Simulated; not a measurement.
# Simulated emission lines of InPd

InPd (space group Pm3̄m, No. 221); a = 3.272 Å. Calculated with the PBEsol functional and spin–orbit coupling (a plane-wave cutoff of 420 eV and 12 × 12 × 12 k-points); the density of states was taken on 20 × 20 × 20 k-points. Each emission line was made from the density of states around the emitting atom, broadened by 0.3 eV (Gaussian, full width), by the core hole's lifetime and by 0.03 eV more for each eV of depth, for the lifetime of the hole that is left in the band, without transition matrix elements; energies count from the Fermi level, not from the core level.

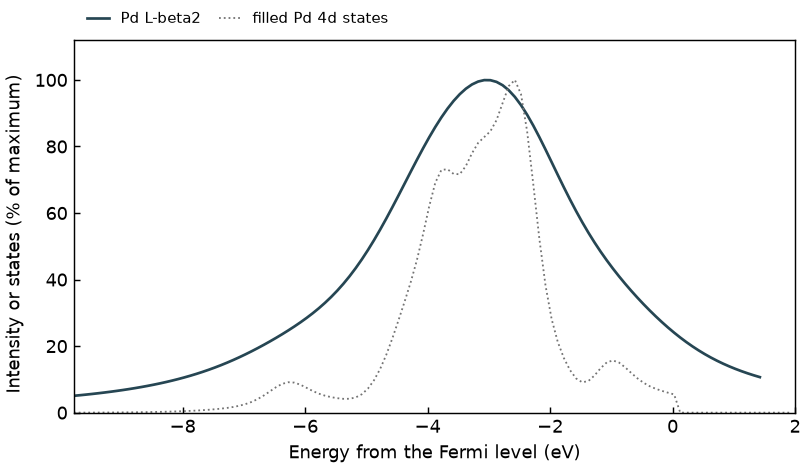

The maximum: Pd L-beta2 at −3.0 eV. Each line shows only some of the states around its own atom: Pd L-beta2 the d states of Pd.

Measured cost: 25 s on 4 threads of AMD EPYC 9B14 (Zen 4), shared host (SCF, bands and DOS, PBEsol, spin-orbit, InPd, 2 atoms, k-mesh 12×12×12, cutoff 420 eV, dense mesh 20×20×20).
